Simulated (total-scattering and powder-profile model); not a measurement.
# A simulated diffractometer scan of CaTi₂O₄

CaTi₂O₄ (space group Cmcm, No. 63), with a = 3.136 Å, b = 9.727 Å and c = 9.976 Å. The scan is simulated, not measured: kinematic lines for X-rays of 0.6887 Å, an instrument's peak width, crystallites of 40 nm and a microstrain of 0.02 %, a background and counting noise; each point is the mean of six steps.

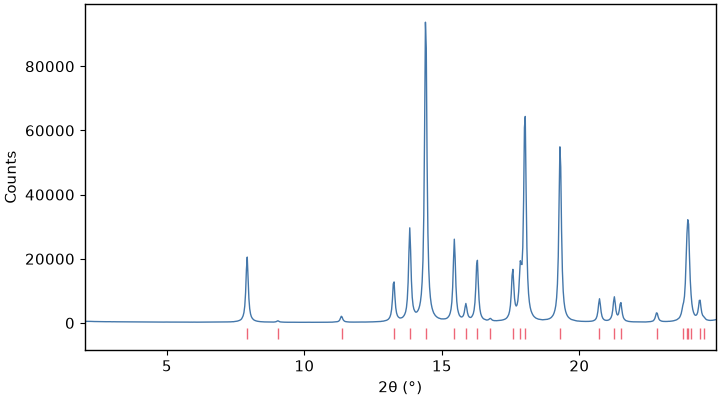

The ticks mark the lines that reach 0.4 % of the strongest. Of the 18 that reach 3 % of the strongest, 17 form maxima of their own and one merges with a neighbour. The highest peak, at 14.41°, is (023) with d = 2.745 Å.
